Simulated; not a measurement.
## Geometry relaxation, with input and output: AlRu

System: AlRu (Pm-3m, 6 atoms in the cell).
Method: DFT r2SCAN, scalar-relativistic, plane waves, PAW, no spin polarisation.

The structure derives from a Materials Project entry. It belongs to a series of runs on one base structure; here: 0 of 3 Al sites taken by B, cell and atoms relaxed. Figures and captions count atoms from 1; the log counts them from 0 in places.

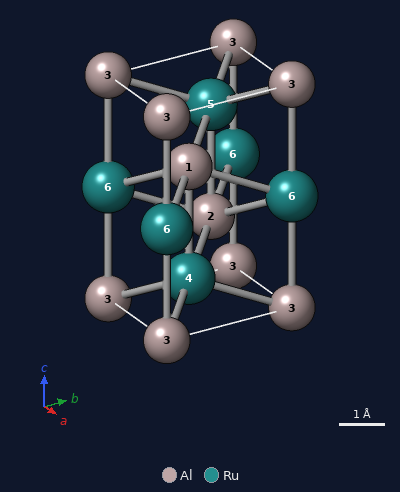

**Figure 1.** The starting structure (ball-and-stick view of the cell of the calculation, seen slightly off an axis; atoms are numbered from 1 in the order of the input). An atom can appear more than once, as a periodic image. Near neighbours in the periodic cell (some may lie outside the picture): Al has 8 Ru at 2.58 Å; Ru has 8 Al at 2.58 Å.

**Input file**
```yaml
crystal:
  lattice:
    - [0.0, -2.98249544, 2.98249544]
    - [-2.98249544, 2.98249544, 0.0]
    - [-2.98249544, -2.98249544, -2.98249544]
  atoms:
    - { symbol: Al, position: [0.6666666667, 0.3333333333, 0.6666666667] }
    - { symbol: Al, position: [0.3333333333, 0.6666666667, 0.3333333333] }
    - { symbol: Al, position: [0.0, 0.0, 0.0] }
    - { symbol: Ru, position: [0.6666666667, 0.3333333333, 0.1666666667] }
    - { symbol: Ru, position: [0.3333333333, 0.6666666667, 0.8333333333] }
    - { symbol: Ru, position: [0.0, 0.0, 0.5] }
basis:
  ecutwfc: 500
kpoints:
  mp_grid: { grid: [12, 12, 8] }
hamiltonian:
  xc: r2scan
scf:
  occupations: { method: gaussian, width: 0.1 }
output:
  forces: true
  stress: true
  eigenvalues: true
relax:
  adjacent_minimum: "off"
  f_tol: 0.015
  max_steps: 60
  cell: { stress_tol: 0.15 }
```

Hardware: 1 thread of Intel Xeon (Granite Rapids), 192 GiB of memory available, shared host.

Launch command:
```bash
dft run input.yaml --threads 1 --pin off --max-ram 2560MiB --backend cpu --events-out ev --progress --plain --runs-dir out
```

**The program's output**
```
Engine: dft, x86_64-unknown-linux-gnu
Pseudopotentials: kind: paw
Pseudopotential: Al, paw, valence charge 3, recommended cutoff 500 eV (meta_gga), Al.paw
Pseudopotential: Ru, paw, valence charge 16, recommended cutoff 500 eV (meta_gga), Ru.paw
Functional definition: r2SCAN
  parameter k0 = 0.174
  parameter k1 = 0.065
  parameter a1 = 4.9479
  exchange = r2scan_x(k0 = k0, k1 = k1, a1 = a1)
  correlation = r2scan_c
Crystal: 6 atoms, lattice volume = 79.590 Å³
Basis set: ecut = 500 eV, 2029 PW (Γ), exchange–correlation on 128×128×160 points (64 copies of the dense FFT grid, shifted against one another)
Bands: 35, of which v1, the nominal top of the filled ones, is band 29 counted from 1 (28 counted from 0)
Symmetry: 36 space group operations
Space group: Pm-3m (ITA 221), of the structure as read, at distance tolerance 4.3e-5 Å
k-points: 131 of 1152
Non-local potential: Al, projectors of the file, l = 0: 2, l = 1: 2, l = 2: 1
Non-local potential: Ru, projectors of the file, l = 0: 3, l = 1: 2, l = 2: 2, l = 3: 1
PAW form: soft (Blöchl's): semilocal exchange-correlation on the pseudo side does not see the compensation charge
PAW frozen core: Al, regenerated for the run's functional (the file was generated under x = pbe(κ = 0.804, μ = 0.2195149727645171), c = pbe(β = 0.06672455060314922))
PAW frozen core: Ru, regenerated for the run's functional (the file was generated under x = pbe(κ = 0.804, μ = 0.2195149727645171), c = pbe(β = 0.06672455060314922))
PAW one-centre angular grid: Al, 302 points (default); XC on 160 Gauss nodes
PAW one-centre angular grid: Ru, 590 points (default); XC on 160 Gauss nodes
Initial density: superposition of atomic densities (neutral atoms: chi_scale 0, normalization atom), corrected by the library's trained network
Initial wavefunctions: pseudopotential atomic-orbital guess
Functional: x = r2scan, c = r2scan; τ floored in thin density (d = 2e-4 eV/Å³)
SCF iter   1: F=—  HF=-19297.579080 eV  |F-HF|=—  |Δ(HF+E_count)|=         —  Δρ=7.05e-3  dr2=1.93e-2  dr2_τ=6.78e-2  ethr=1.77e-3  ⟨swp⟩=6.5  Hψ=18624  notcnv=0  defer=5
preconditioner: auto → Kerker (q_TF=auto, 2.581 Å⁻¹)  [metal: Δε(μ)=0.003 eV  Ē_g=6.628 eV  σ=0.100 eV  W_gap=0.02  n_scr=22 (ndim 8)  ℏωp=23.9 eV  f_vac=0.000  D(μ)=4.90/eV (n_scr^D=52)]
SCF iter   2: F=—  HF=-19297.636246 eV  |F-HF|=—  |Δ(HF+E_count)|=   5.72e-2  Δρ=3.92e-3  dr2=7.78e-3  dr2_τ=2.44e-4  ethr=3.38e-5  ⟨swp⟩=2.0  Hψ=8549  notcnv=0  defer=170
SCF iter   3: F=—  HF=-19297.634965 eV  |F-HF|=—  |Δ(HF+E_count)|=   1.28e-3  Δρ=1.21e-3  dr2=1.05e-3  dr2_τ=1.67e-4  ethr=1.36e-5  ⟨swp⟩=2.5  Hψ=7979  notcnv=0  defer=170
SCF iter   4: F=—  HF=-19297.634659 eV  |F-HF|=—  |Δ(HF+E_count)|=   3.06e-4  Δρ=3.29e-4  dr2=7.50e-5  dr2_τ=5.23e-6  ethr=1.84e-6  ⟨swp⟩=2.8  Hψ=8147  notcnv=0  defer=170
SCF iter   5: F=—  HF=-19297.634629 eV  |F-HF|=—  |Δ(HF+E_count)|=   2.91e-5  Δρ=6.67e-5  dr2=3.86e-6  dr2_τ=2.01e-7  ethr=1.32e-7  ⟨swp⟩=2.0  Hψ=4762  notcnv=0  defer=170
SCF iter   6: F=—  HF=-19297.634628 eV  |F-HF|=—  |Δ(HF+E_count)|=   1.37e-6  Δρ=1.21e-5  dr2=1.25e-7  dr2_τ=4.94e-9  ethr=6.77e-9  ⟨swp⟩=2.0  Hψ=6032  notcnv=0  defer=170
SCF iter   7: F=-19297.634628 eV  HF=-19297.634628 eV  |F-HF|=8.33e-10  |Δ(HF+E_count)|=   6.62e-9  Δρ=1.96e-6  dr2=2.07e-9  dr2_τ=4.17e-10  ethr=1.75e-10  ⟨swp⟩=8.5  Hψ=17564  notcnv=0
SCF 1 converged in 7 iterations: F = -19297.634628 eV  dr2 = 2.07e-9
  greatest PAW one-centre occupation: 0.998 electrons in one spin orbital (limit 2), on the Ru atom at site 5 (counted from 0), in its partial waves of l = 1
relax step   1: F+E_penalty+E_count = -19297.63462809 eV  Δ(F+E_penalty+E_count) = +0.000e0 eV  max|allowed force component| = 1.870e-24 eV/Å  Δτ_max = 0.0000 Å  P = -0.024 GPa  Ω = 79.590 Å³  (7 SCF iters, dr2 threshold 1.00e-7 eV, accepted)
Initial density: handed on by an earlier stage of this run
Initial wavefunctions: pseudopotential atomic-orbital guess (no wavefunctions were taken with the density)
iter 1 solved again at ethr=1.68e-8 eV; its pass at ethr=3.10e-3 eV (dr2=9.59e-6 eV) is discarded
SCF iter   1: F=—  HF=-19297.634627 eV  |F-HF|=—  |Δ(HF+E_count)|=         —  Δρ=1.94e-6  dr2=2.06e-9  dr2_τ=4.01e-10  ethr=1.68e-8  ⟨swp⟩=3.6  Hψ=32004  notcnv=0
preconditioner: auto → Kerker (q_TF=auto, 2.581 Å⁻¹)  [metal: Δε(μ)=0.012 eV  Ē_g=6.623 eV  σ=0.100 eV  W_gap=0.07  n_scr=22 (ndim 8)  ℏωp=23.9 eV  f_vac=0.000  D(μ)=4.93/eV (n_scr^D=52)]
SCF iter   2: F=—  HF=-19297.634628 eV  |F-HF|=—  |Δ(HF+E_count)|=   7.23e-7  Δρ=8.68e-7  dr2=2.89e-10  dr2_τ=6.55e-11  ethr=1.00e-12  ⟨swp⟩=5.3  Hψ=24970  notcnv=0
SCF iter   3: F=-19297.634628 eV  HF=-19297.634628 eV  |F-HF|=2.91e-11  |Δ(HF+E_count)|=  1.24e-10  Δρ=4.49e-7  dr2=1.02e-10  dr2_τ=4.72e-12  ethr=1.00e-12  ⟨swp⟩=2.0  Hψ=13420  notcnv=0
SCF 2 converged in 3 iterations: F = -19297.634628 eV  dr2 = 1.02e-10
relax step   2: F+E_penalty+E_count = -19297.63462809 eV  Δ(F+E_penalty+E_count) = -9.386e-10 eV  max|allowed force component| = 2.147e-24 eV/Å  Δτ_max = 0.0000 Å  P = -0.024 GPa  Ω = 79.590 Å³  stress off target by 7.16e-2 GPa  SCF on the basis re-selected at this cell (its energy is not comparable with the rows above)  (3 SCF iters)
```

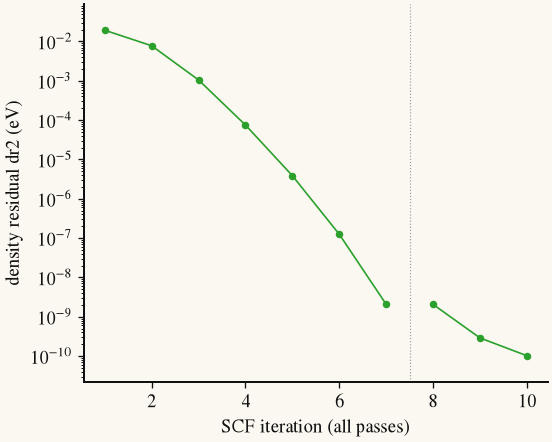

**Figure 2.** Convergence of the self-consistent field: density residual dr2 against the SCF iteration. The dotted lines part the SCF passes of the relaxation: geometry steps, rejected trials and re-solves on a re-selected basis. The passes take 7 and 3 iterations.

```
basis re-selected at this cell: Δ(F+E_penalty+E_count) = -9.386e-10 eV, ΔP = +0.000 GPa vs the last step (what re-selecting the basis moved, of the pressure what is left beyond the Pulay correction that the steps carried, after the strain that the cell walked since its last selection, with what the two solves' SCF thresholds leave and, on support functions, any second-order correction that the steps lacked; it is no measure of the basis error at this ecutwfc). This SCF's stress stands 7.16e-2 GPa from its target on what of the cell is left free (relax.cell.stress_tol is 1.50e-1 GPa) and its largest allowed force component is 2.15e-24 eV/Å (relax.f_tol is 1.50e-2 eV/Å): within both
SCF converged after 3 iterations
Free energy (F): -19297.634628 eV
Harris-Foulkes:  -19297.634628 eV  (|F-HF|=2.91e-11)
Internal energy: -19297.609986 eV  (E = F + TS)
E sigma→0 (E₀):  -19297.622307 eV
Entropy (-TS):   -0.024642 eV (-4.107 meV/atom)
Fermi energy:    16.140307 eV
--- Per-component energies (eV) ---
  E_band       = -400.088065
  E_kinetic    = 1630.912934
  E_local      = -5365.953609  (includes V_loc(G=0)·N_el)
  E_nonlocal   = 1061.756683
  E_hartree    = 1908.397395
  E_xc         = -669.134956
  E_vxc        = -904.857676  (∫ρ·V_xc dr)
  E_paw        = -11859.735601  (= ΣΔE_a)
  E_vpaw       = -700.612094  (= ΣTr[D̂ρ^β])
  E_aug_tail   = 0.000273  (compensation charges beyond the density's cutoff)
  E_vtau       = 61.870371  (kinetic-family band-sum trace: ∫τ·v_τ [+ j·A + Jᵃ·Aᵃ] dr)
  E_ewald      = -6002.739914
  E_core_change = -1.113191  (= ΣΔE_core)
  E_smearing   = -0.024642  (= −TS)
  E_closure    = 0.000000  (closes the sum)
  Σ components = -19297.634628   (vs F -19297.634628, Δ=0.00e0)
--- Forces (eV/Å), atoms counted from 1 ---
  atom   1  Al     0.00000000     0.00000000    -0.00000000
  atom   2  Al     0.00000000     0.00000000     0.00000000
  atom   3  Al     0.00000000     0.00000000     0.00000000
  atom   4  Ru    -0.00000000    -0.00000000     0.00000000
  atom   5  Ru     0.00000000     0.00000000     0.00000000
  atom   6  Ru     0.00000000     0.00000000     0.00000000
  max |Σ_I F_I| component: 2.44e-24 eV/Å
--- Stress (GPa, compression-positive) ---
       -0.023946      -0.023846      -0.023846
       -0.023846      -0.023946      -0.023846
       -0.023846      -0.023846      -0.023946
  P = ⅓ Tr σ = -0.0239 GPa (-0.239 kbar)
--- Band table (eV; the first three rows and the last of 131) ---
  k-point 0: bands = ["-57.7741", "-57.7334", "-57.7334", "-27.0783", "-27.0783", "-27.0761", "-27.0761", "-27.0761", "-27.0761", "-26.9398", "-26.9398", "-26.9376", "5.9382", "10.3307", "10.3307", "12.1801", "12.1801", "12.1801", "12.1801", "12.4125", "12.4125", "15.6975", "15.6975", "15.6975", "15.6975", "15.8395", "15.8395", "16.3091", "16.3091", "16.3106", "21.7416", "21.7416", "21.7416", "21.7416", "22.0195"]
  k-point 1: bands = ["-57.7732", "-57.7399", "-57.7279", "-27.0947", "-27.0942", "-27.0942", "-27.0586", "-27.0548", "-27.0548", "-26.9430", "-26.9430", "-26.9414", "6.0446", "9.8030", "10.6955", "11.7658", "11.7658", "12.4508", "12.4508", "12.6349", "12.6349", "15.0417", "15.1494", "15.1494", "16.1971", "16.2359", "16.2359", "16.3592", "16.3592", "17.0340", "21.0784", "21.5402", "21.5402", "21.8238", "21.8238"]
  k-point 2: bands = ["-57.7704", "-57.7468", "-57.7236", "-27.1079", "-27.1079", "-27.1070", "-27.0364", "-27.0317", "-27.0317", "-26.9524", "-26.9524", "-26.9524", "6.3587", "9.1003", "10.9515", "11.4456", "11.4456", "12.5633", "12.5633", "13.0078", "13.0078", "14.7016", "14.8242", "14.8242", "15.8882", "16.0181", "16.0181", "17.0617", "17.0617", "18.4558", "20.2177", "21.1772", "21.1772", "21.8586", "21.8586"]
  k-point 130: bands = ["-57.7467", "-57.7467", "-57.7467", "-27.1612", "-27.1612", "-27.1612", "-26.9722", "-26.9722", "-26.9722", "-26.9682", "-26.9682", "-26.9682", "10.3136", "10.3136", "10.3136", "11.0952", "11.0952", "11.0952", "13.3604", "13.3604", "13.3604", "13.9293", "13.9293", "13.9293", "15.5270", "15.5270", "15.5270", "15.6557", "15.6557", "15.6557", "18.6919", "18.6919", "18.6919", "24.4572", "24.4572"]
--- Relaxed structure (1 steps of the walk, 1 accepted, 1 SCFs on fresh bases) ---
  F+E_penalty+E_count = -19297.63462809 eV   max|allowed force component| = 2.147e-24 eV/Å   (the final SCF, on the basis selected at the relaxed cell)
  cell:  # Å, volume = 79.5904 Å³
    - [0.0, -2.98249544, 2.98249544]
    - [-2.98249544, 2.98249544, 0.0]
    - [-2.98249544, -2.98249544, -2.98249544]
  atoms:
    - { symbol: Al, position: [0.6666666666666667, 0.33333333333333337, 0.6666666666666667] }
    - { symbol: Al, position: [0.33333333333333337, 0.6666666666666667, 0.33333333333333337] }
    - { symbol: Al, position: [0.0, 0.0, -0.0] }
    - { symbol: Ru, position: [0.6666666666666667, 0.33333333333333337, 0.16666666666666669] }
    - { symbol: Ru, position: [0.33333333333333337, 0.6666666666666665, 0.8333333333333335] }
    - { symbol: Ru, position: [0.0, 0.0, 0.5] }
```

**Trajectory as extended XYZ (Å, eV, eV/Å), 2 frames, from step=1 to step=2**
```
6
Lattice="0.0000 -2.9825 2.9825 -2.9825 2.9825 0.0000 -2.9825 -2.9825 -2.9825" Properties=species:S:1:pos:R:3:forces:R:3 step=1 energy=-19297.63463 pressure_GPa=-0.02
Al   -2.9825   -2.9825    0.0000    0.0000   0.0000   0.0000
Al   -2.9825    0.0000    0.0000    0.0000   0.0000   0.0000
Al    0.0000    0.0000    0.0000    0.0000   0.0000   0.0000
Ru   -1.4912   -1.4912    1.4912    0.0000   0.0000   0.0000
Ru   -4.4737   -1.4912   -1.4912    0.0000   0.0000   0.0000
Ru   -1.4912   -1.4912   -1.4912    0.0000   0.0000   0.0000
6
Lattice="0.0000 -2.9825 2.9825 -2.9825 2.9825 0.0000 -2.9825 -2.9825 -2.9825" Properties=species:S:1:pos:R:3:forces:R:3 step=2 energy=-19297.63463 pressure_GPa=-0.02
Al   -2.9825   -2.9825    0.0000    0.0000   0.0000   0.0000
Al   -2.9825    0.0000    0.0000    0.0000   0.0000   0.0000
Al    0.0000    0.0000    0.0000    0.0000   0.0000   0.0000
Ru   -1.4912   -1.4912    1.4912    0.0000   0.0000   0.0000
Ru   -4.4737   -1.4912   -1.4912    0.0000   0.0000   0.0000
Ru   -1.4912   -1.4912   -1.4912    0.0000   0.0000   0.0000
```

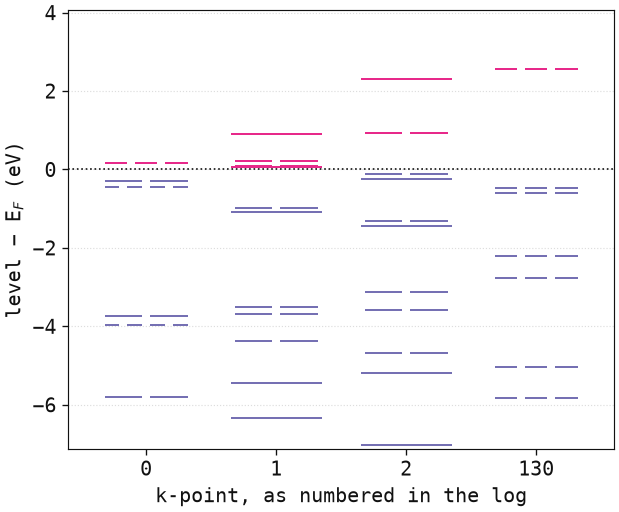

**Figure 3.** Kohn–Sham levels near the Fermi level (dotted) at the few k-points that the log prints; levels within 0.02 eV of each other stand side by side. The system is metallic on the full mesh.

**Results in brief**

| quantity | value |
| --- | --- |
| outcome | converged |
| space group (tolerance 0.01 Å) | Pm-3m (221) |
| electrons treated | 57 |
| free energy | −19297.6346 eV |
| Fermi energy | 16.140 eV |
| gap on the k-point mesh | none (metallic) |
| pressure | −0.02 GPa |
| final volume | 79.59 Å³ |
| largest force (length of the vector) at the end | under 0.001 eV/Å |
| final cell | a = 4.218 Å, b = 4.218 Å, c = 5.166 Å, α = 90.00°, β = 90.00°, γ = 120.00° |
| wall time | 38 s |
| peak memory | 0.81 GiB |
